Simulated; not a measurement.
**Cost against accuracy in the optics of MnH2O2 (model structure)**

How far do the settings move the optical read-outs of MnH2O2 (model structure)? The structure is a model built here, which may or may not match a known phase.

Calculated with an electronic-structure code; DFT, PBE+U, plane-wave PAW, default files, scalar-relativistic, independent-particle optical response without local fields.

## Step 1: The structure

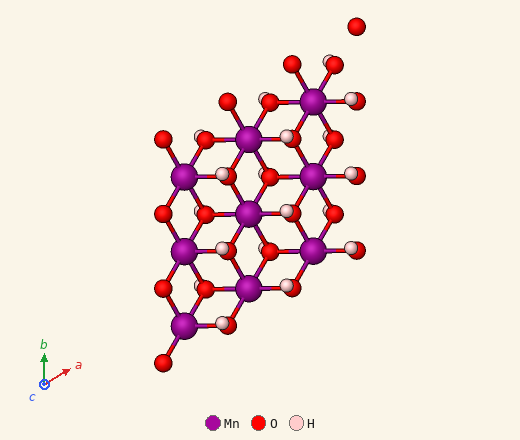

The cell as given, from above (manganese purple, oxygen red, hydrogen pink). 3×3×1 cells are drawn. Bonds to atoms that aren't drawn are left out. Some periodic images of atoms are drawn too.

The cell holds 5 atoms: 1 Mn, 2 O and 2 H. Cell: a = 3.164 Å, b = 3.164 Å, c = 31.699 Å, α = 90.0°, β = 90.0°, γ = 59.8°. All Mg replaced by Mn in a single layer of MgH2O2. Vacuum lies along c. The height across the vacuum is the one that the program set for its solve, not the one typed.

## Step 2: Relaxation

Spectra hang on bond lengths, so the cell is first brought to its minimum.

This step: DFT, PBE+U, plane-wave PAW, default files, scalar-relativistic, relaxation.

The input, input.yaml:

```yaml
crystal:
  lattice:
    - [3.16369879, 0.0, 0.0]
    - [1.59233085, 2.73376525, 0.0]
    - [0.0, 0.0, 19.97103023]
  atoms:
    - { symbol: Mn, position: [0.32734111, 0.33081311, 0.5], spin: 4.0 }
    - { symbol: O, position: [0.0, 0.0, 0.55225591] }
    - { symbol: O, position: [0.65815421, 0.65815421, 0.44774409] }
    - { symbol: H, position: [0.91421383, 0.07616783, 0.59888556] }
    - { symbol: H, position: [0.58198638, 0.74394038, 0.40111444] }
  periodic: [true, true, false]
magnetization:
  spin_polarized: true
kpoints:
  mp_grid: { grid: [10, 10, 1] }
scf:
  occupations: { method: fermi_dirac, width: 0.05 }
hamiltonian:
  xc: pbe
  pseudopotentials: { kind: paw }
  hubbard: [{ species: Mn, l: d, u_eff: 3.9 }]
output:
  forces: true
  stress: true
relax:
  f_tol: 0.02
  max_steps: 50
  cell: {}
```

On the command line:

```console
$ dft run input.yaml --threads 4 --pin off --max-ram 8192MiB --backend cpu --events-out ev --progress --plain --runs-dir out
```

Numbers of over 12 decimals in the logs are rounded to 6 here.

The log of the run:

```text
[...]
cell:  # Å, volume = 315.5303 Å³
    - [3.390500, -0.00602453, 0]
    - [1.701277, 2.932777, 0]
    - [0, 0, 31.699386]
  atoms:
    - { symbol: Mn, position: [0.296345, 0.361809, 0.315007] }
    - { symbol: O, position: [-0.036966, 0.028498, 0.348706] }
    - { symbol: O, position: [0.629656, 0.695120, 0.281307] }
    - { symbol: H, position: [0.962976, 0.028470, 0.379203] }
    - { symbol: H, position: [0.629684, 0.695178, 0.250810] }
[key lines of the parts left out:]
SCF converged after 9 iterations
Magnetization: 5.0000 μB (17.0000 up, 12.0000 down)
Free energy (F): -5065.388602 eV
Fermi energy:    -2.339886 eV
P = ½ c Tr σ = 0.0241 N/m
```

Run time: 72 s. Hardware: 4 threads of Intel Xeon Platinum 8488C (Sapphire Rapids), shared host; peak memory 0.99 GiB; 4.2 min of CPU time.

With the open boundary the program solves in a cell lengthened to 31.7 Å along the normal; volumes below are of that cell.

The steps of the relaxation:

```tsv
step	energy less that of the first step (eV)	largest force component (eV/Å)	volume (Å³)
1	0.0000	1.3161	274.16
2	-0.2905	0.4827	289.49
3	-0.3648	0.2527	306.22
4	-0.3440	1.1849	307.75
5	-0.3698	0.0766	306.93
6	-0.3753	0.0069	308.62
7*	-0.4270	0.0148	308.62
8	-0.4283	0.0966	313.98
9	-0.4276	0.0016	315.53
10*	-0.4332	0.0003	315.53
10*	-0.4332	0.0003	315.53
```

Relaxation steps marked * repeat the geometry before them on a plane-wave basis chosen anew for their cell, so energy and pressure can jump there. Relaxation step 4 was tried and not accepted.

Forces are held to the 2 operations that the run works with; a distortion that breaks them can't arise in this run.

```tsv
cell as run	before	after	change
a (Å)	3.164	3.391	+7.2 %
b (Å)	3.164	3.391	+7.2 %
γ (°)	59.78	59.98	+0.3 %
```

The atoms that moved most (Å, along periodic axes as changes of fractional coordinates times the final cell, across vacuum about the mean position):

```tsv
atom	dx	dy	dz	length
H5	0.079	-0.143	-0.060	0.174
H4	0.084	-0.140	0.060	0.174
O2	-0.077	0.084	0.025	0.116
O3	-0.034	0.109	-0.025	0.116
Mn1	-0.052	0.091	0.000	0.105
```

The relaxation ends with a largest force component of 3.4e-4 eV/Å.

## Step 3: Spectrum

The spectrum is a sum over vertical transitions between filled and empty bands at the fixed density, so many empty bands are needed.

This step: DFT, PBE+U, plane-wave PAW, default files, scalar-relativistic, independent-particle optical response without local fields.

The input, input.yaml:

```yaml
crystal:
  lattice:
    - [3.3904999965, -0.0060245319, 0.0]
    - [1.7012770313, 2.9327773498, 0.0]
    - [0.0, 0.0, 19.07]
  atoms:
    - { symbol: Mn, position: [0.2963448491, 0.3618093629, 0.5], spin: 4.0 }
    - { symbol: O, position: [-0.0369655249, 0.0284981988, 0.5560172469] }
    - { symbol: O, position: [0.6296560132, 0.6951197369, 0.4439827531] }
    - { symbol: H, position: [0.9629762406, 0.02847026, 0.6067116715] }
    - { symbol: H, position: [0.629683952, 0.6951779714, 0.3932883285] }
magnetization:
  spin_polarized: true
kpoints:
  mp_grid: { grid: [9, 9, 1] }
scf:
  occupations: { method: gaussian, width: 0.02 }
hamiltonian:
  xc: pbe
  pseudopotentials: { kind: paw }
  hubbard: [{ species: Mn, l: d, u_eff: 3.9 }]
output:
  optics:
    e_range: [0, 12]
    de: 0.05
    sigma: 0.1
    nscf_kmesh: { grid: [12, 12, 1] }
    bands: { spectra_wanted_up_to: 12 }
```

The log of the run:

```text
[...]
Crystal: 5 atoms, lattice volume = 189.820 Å³
Basis set: ecut = 420 eV, 3723 PW (Γ)
Bands: 22, of which v1, the nominal top of the filled ones, is band 15 counted from 1 (14 counted from 0)
[...]
k-points: 25 of 81 (time reversal used)
[...]
SCF 1 converged in 15 iterations: F = -5065.388558 eV  dr2 = 8.08e-13
[...]
SCF converged after 15 iterations
Magnetization: 5.0000 μB (17.0000 up, 12.0000 down)
[...]
Free energy (F): -5065.388558 eV
[...]
Fermi energy:    -0.228147 eV
[...]
(head of the table of spectra)
# eps_inf(xx yy zz) = 1.585595 1.585574 1.533866
# eps_inf_bands = all
# eps_inf_summed_bands(xx yy zz) = 1.524924 1.524904 1.484404
# eps_inf_completed(xx yy zz) = 1.585595 1.585574 1.533866
# k_sum = mesh_cells
# eps2_relative_error = 0.0013
# eps_inf_relative_error = 0.0055
# f_sum_n_eff(xx yy zz) = 10.072838 10.072691 12.178541 of n_electrons = 29.000000
# f_sum_n_eff_momentum_only(xx yy zz) = 7.823698 7.824478 9.849816
# n_bands = 48
# n_bands_set_by = photon_energy
# valid_up_to_ev = 16.757953
# evaluated_top_ev = 101.400000
# all_electron_strengths = true
# band_completion = completed
# lanczos_steps = 9
# wanted_up_to_ev = 12.000000
# change_inside_cells = 0.0008 (estimated)
```

Wall time 36 s (4 threads); peak memory 1.7 GiB; 2.3 min of CPU time.

Read-outs, printed or worked out from the files:

```
magnetization                                         : 5.000 μB
absolute magnetization                                : 5.000 μB
site moments                                          : 4.314, 0.02409, 0.02409, 0.003072, 0.003072 μB
static polarisability along x                         : 0.8887 Å
onset (0.5 % absorbance, or the direct gap if higher) : 3.488 eV
least direct gap on the mesh                          : 1.538 eV
bands summed                                          : 48
spectra valid up to                                   : 16.76 eV
program's estimate of the k-sum error in Im epsilon   : 0.13 %
electrons in the f-sum                                : 10.07
```

The absorbance of the free sheet, E ∥ x or y has structure finer than the step of the table below, so its rows give means over 0.5 eV, whole bins alone (the curve runs from 0 to 12 eV). Peaks (eV: height): 8.25: 5.65, 8.70: 6.00, 9.95: 3.93.

The absorbance of the free sheet, E ∥ x or y by photon energy; means over each step:

```tsv
photon energy (eV)	absorbance of the free sheet, E ∥ x or y (%)
1.0	0
1.5	0.0119
2.0	0.130
2.5	0.419
3.0	0.342
3.5	0.738
4.0	1.45
4.5	1.15
5.0	1.06
5.5	1.40
6.0	1.48
6.5	2.59
7.0	3.73
7.5	4.18
8.0	5.17
8.5	4.96
9.0	5.46
9.5	3.56
10.0	3.58
10.5	3.41
11.0	4.81
11.5	5.43
```

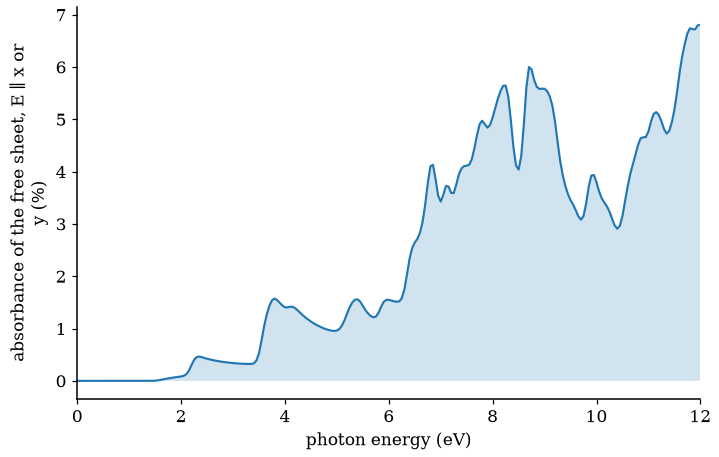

Absorbance of the free sheet, E ∥ x or y, plotted against photon energy.

## Step 4: Sum at the mesh points, 12×12×1

Without k·p interpolation the sum runs over the mesh points alone, as most programs do it; it is cheaper and noisier.

Changes to input.yaml since step 3:

```diff
@@ -27,2 +27,3 @@
     nscf_kmesh: { grid: [12, 12, 1] }
+    kdotp_interpolation: "off"
     bands: { spectra_wanted_up_to: 12 }
```

The log of the run:

```text
[...]
Crystal: 5 atoms, lattice volume = 189.820 Å³
Basis set: ecut = 420 eV, 3723 PW (Γ)
Bands: 22, of which v1, the nominal top of the filled ones, is band 15 counted from 1 (14 counted from 0)
[...]
k-points: 25 of 81 (time reversal used)
[...]
SCF 1 converged in 15 iterations: F = -5065.388558 eV  dr2 = 8.08e-13
[...]
SCF converged after 15 iterations
Magnetization: 5.0000 μB (17.0000 up, 12.0000 down)
[...]
Free energy (F): -5065.388558 eV
[...]
Fermi energy:    -0.228147 eV
[...]
(head of the table of spectra)
# eps_inf(xx yy zz) = 1.585626 1.585583 1.533762
# eps_inf_bands = all
# eps_inf_summed_bands(xx yy zz) = 1.524904 1.524861 1.484280
# eps_inf_completed(xx yy zz) = 1.585626 1.585583 1.533762
# k_sum = mesh_points (output.optics.kdotp_interpolation: off)
# eps_inf_relative_error = 0.0022
# f_sum_n_eff(xx yy zz) = 10.073176 10.073210 12.173429 of n_electrons = 29.000000
# f_sum_n_eff_momentum_only(xx yy zz) = 7.824437 7.824443 9.841831
# n_bands = 48
# n_bands_set_by = photon_energy
# valid_up_to_ev = 16.757953
# evaluated_top_ev = 101.250000
# all_electron_strengths = true
# band_completion = completed
# lanczos_steps = 8
# wanted_up_to_ev = 12.000000
```

Wall time 21 s (4 threads); peak memory 1.3 GiB; 79 s of CPU time.

The sum runs over mesh points 0.18 Å⁻¹ apart with no interpolation, so peaks are partly noise of the mesh and static values carry its error.

The absorbance of the free sheet has structure finer than the step of the table below, so its rows give means over 0.5 eV, whole bins alone (the curve runs from 0 to 12 eV). Peaks (eV: height): base run 8.25: 5.65, 8.70: 6.00, 9.95: 3.93; sum at the mesh points, 12×12×1 6.80: 3.82, 8.00: 6.29, 8.95: 6.18, 9.75: 4.96, 10.80: 5.11, 11.20: 5.86, 11.65: 6.71.

The runs together. Table of absorbance of the free sheet by photon energy; means over each step:

```tsv
photon energy (eV)	base run (%)	sum at the mesh points, 12×12×1 (%)
1.0	0	0
1.5	0.0119	0.0141
2.0	0.130	0.105
2.5	0.419	0.427
3.0	0.342	0.359
3.5	0.738	0.713
4.0	1.45	1.45
4.5	1.15	1.21
5.0	1.06	0.966
5.5	1.40	1.46
6.0	1.48	1.49
6.5	2.59	2.67
7.0	3.73	3.68
7.5	4.18	4.03
8.0	5.17	5.34
8.5	4.96	4.90
9.0	5.46	5.60
9.5	3.56	3.37
10.0	3.58	3.46
10.5	3.41	3.54
11.0	4.81	4.77
11.5	5.43	5.63
```

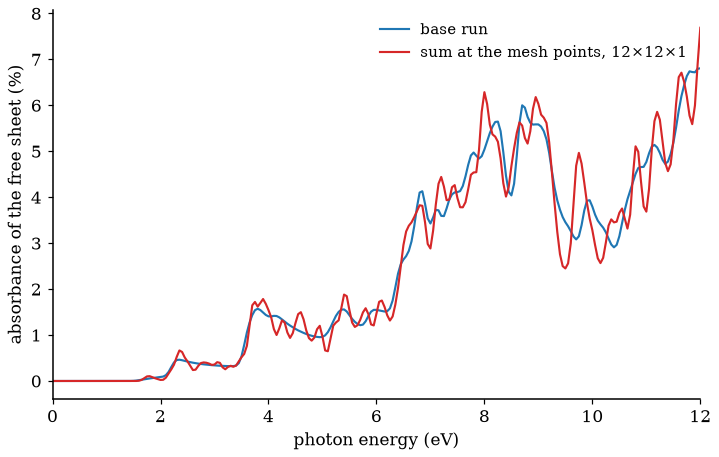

Absorbance of the free sheet against photon energy.

The static polarisability stays at 0.889 Å and the least direct gap stays at 1.54 eV, in 57 % of the base run's time.

## Step 5: Functional PBEsol

The cell stays as it is, so only the potential changes with the functional.

This step: DFT, PBEsol+U, plane-wave PAW, default files, scalar-relativistic, independent-particle optical response without local fields.

Changes to input.yaml since step 4:

```diff
@@ -18,3 +18,3 @@
 hamiltonian:
-  xc: pbe
+  xc: pbesol
   pseudopotentials: { kind: paw }
@@ -27,3 +27,2 @@
     nscf_kmesh: { grid: [12, 12, 1] }
-    kdotp_interpolation: "off"
     bands: { spectra_wanted_up_to: 12 }
```

The log of the run:

```text
[...]
Crystal: 5 atoms, lattice volume = 189.820 Å³
Basis set: ecut = 420 eV, 3723 PW (Γ)
Bands: 22, of which v1, the nominal top of the filled ones, is band 15 counted from 1 (14 counted from 0)
[...]
k-points: 25 of 81 (time reversal used)
[...]
SCF 1 converged in 15 iterations: F = -5021.312452 eV  dr2 = 5.62e-13
[...]
SCF converged after 15 iterations
Magnetization: 5.0000 μB (17.0000 up, 12.0000 down)
[...]
Free energy (F): -5021.312452 eV
[...]
Fermi energy:    -0.219258 eV
[...]
(head of the table of spectra)
# eps_inf(xx yy zz) = 1.601187 1.601163 1.536406
# eps_inf_bands = all
# eps_inf_summed_bands(xx yy zz) = 1.540825 1.540802 1.487242
# eps_inf_completed(xx yy zz) = 1.601187 1.601163 1.536406
# k_sum = mesh_cells
# eps2_relative_error = 0.0014
# eps_inf_relative_error = 0.0054
# f_sum_n_eff(xx yy zz) = 10.169071 10.168846 12.252187 of n_electrons = 29.000000
# f_sum_n_eff_momentum_only(xx yy zz) = 7.928899 7.929624 9.915918
# n_bands = 48
# n_bands_set_by = photon_energy
# valid_up_to_ev = 16.738218
# evaluated_top_ev = 101.100000
# all_electron_strengths = true
# band_completion = completed
# lanczos_steps = 9
# wanted_up_to_ev = 12.000000
# change_inside_cells = 0.0008 (estimated)
```

Elapsed: 37 s, on 4 threads; peak memory 1.7 GiB.

Numbers from this step:

| Item | Value |
| --- | --- |
| site moments | 4.303, 0.02217, 0.02217, 0.002888, 0.002888 μB |
| static polarisability along x | 0.9123 Å |
| onset (0.5 % absorbance, or the direct gap if higher) | 3.518 eV |
| strongest absorbance peak | 11.79 eV |
| peak absorbance | 6.971 % |
| least direct gap on the mesh | 1.546 eV |
| spectra valid up to | 16.74 eV |
| program's estimate of the k-sum error in Im epsilon | 0.14 % |
| electrons in the f-sum | 10.17 |

The absorbance of the free sheet has structure finer than the step of the table below, so its rows give means over 0.5 eV, whole bins alone (the curve runs from 0 to 12 eV). Peaks (eV: height): base run 8.25: 5.65, 8.70: 6.00, 9.95: 3.93; functional PBEsol 8.20: 5.79, 8.70: 6.02, 11.80: 6.97.

The runs together. The absorbance of the free sheet by photon energy; means over each step:

```tsv
photon energy (eV)	base run (%)	functional PBEsol (%)
1.0	0	0
1.5	0.0119	0.0113
2.0	0.130	0.106
2.5	0.419	0.445
3.0	0.342	0.373
3.5	0.738	0.681
4.0	1.45	1.61
4.5	1.15	1.28
5.0	1.06	1.13
5.5	1.40	1.56
6.0	1.48	1.63
6.5	2.59	2.77
7.0	3.73	3.78
7.5	4.18	4.32
8.0	5.17	5.30
8.5	4.96	5.03
9.0	5.46	5.52
9.5	3.56	3.66
10.0	3.58	3.65
10.5	3.41	3.60
11.0	4.81	4.97
11.5	5.43	5.67
```

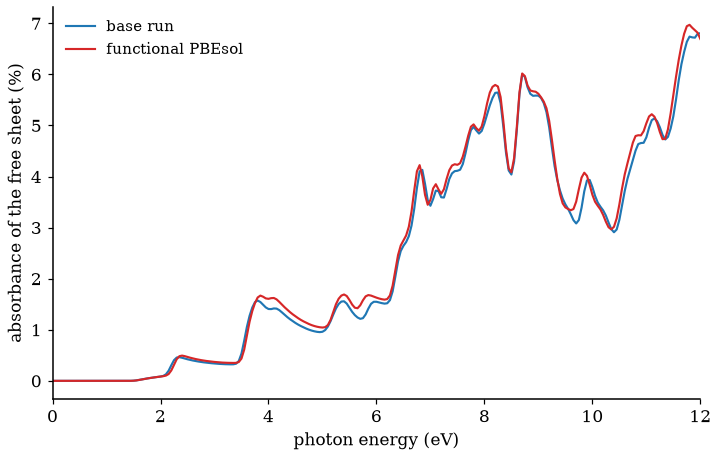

Absorbance of the free sheet, plotted against photon energy.

The static polarisability goes from 0.889 to 0.912 Å, the least direct gap goes from 1.54 to 1.55 eV and the onset goes from 3.49 to 3.52 eV, at about the same cost.

## Step 6: Cost and result

Times are for 4 threads of Intel Xeon Platinum 8488C (Sapphire Rapids), shared host. The runs compared:

```tsv
no.	run	static polarisability along x (Å)	least direct gap on the mesh (eV)	time	memory (GiB)
1	spectrum	0.8887	1.538	36 s	1.7
2	sum at the mesh points, 12×12×1 (k not converged)	0.8887	1.538	21 s	1.3
3	functional PBEsol	0.9123	1.546	37 s	1.7
```

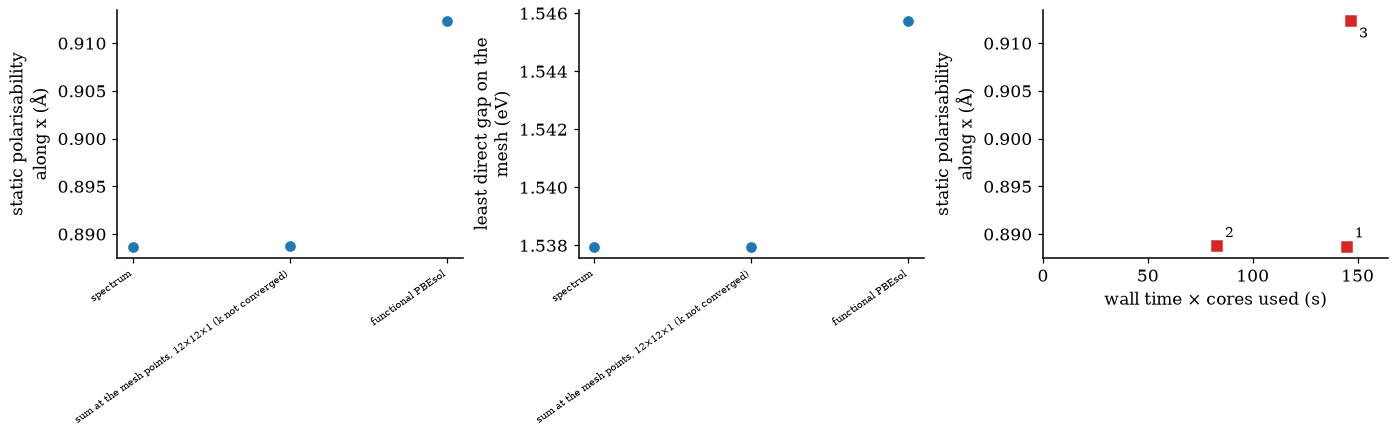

The series as plots; the last panel sets the first result against cost, with the runs numbered as in the table.

## Step 7: Results

```json
{"static polarisability along x": "0.889 Å", "onset (0.5 % absorbance, or the direct gap if higher)": "3.49 eV"}
```

In words: The static polarisability moves most in “functional PBEsol” (+3 %). It changes by under 1 % in “sum at the mesh points, 12×12×1”. The absorbance passes 0.5 % only at 3.49 eV, 1.95 eV above the least direct gap: the lowest transitions are weak or forbidden for this polarisation, or few states take part. Across the runs of step 6 the static polarisability along x runs from 0.889 Å (spectrum) to 0.912 Å (functional PBEsol), while the wall time spans a factor of 1.8. Excitons and phonon-assisted transitions are missing, and so are local fields. In the base run ε includes the program's bounded estimate of what the bands above those summed add. The magnetic state comes from one start and need not be the lowest. In the base run the cell is 19.1 Å high, and the in-plane polarisability is (ε − 1) times that height over 4π; a run in another cell uses its own height.

[Logs are printed without paths, hosts, clocks, repeated set-up lines and the standing remarks that a program may print on its own settings, such as how far it seeks lower states.]

[Hosts, paths, dates, database ids (printed as entryN), source tags and the programs' standing remarks are cut or masked in the printed files.]
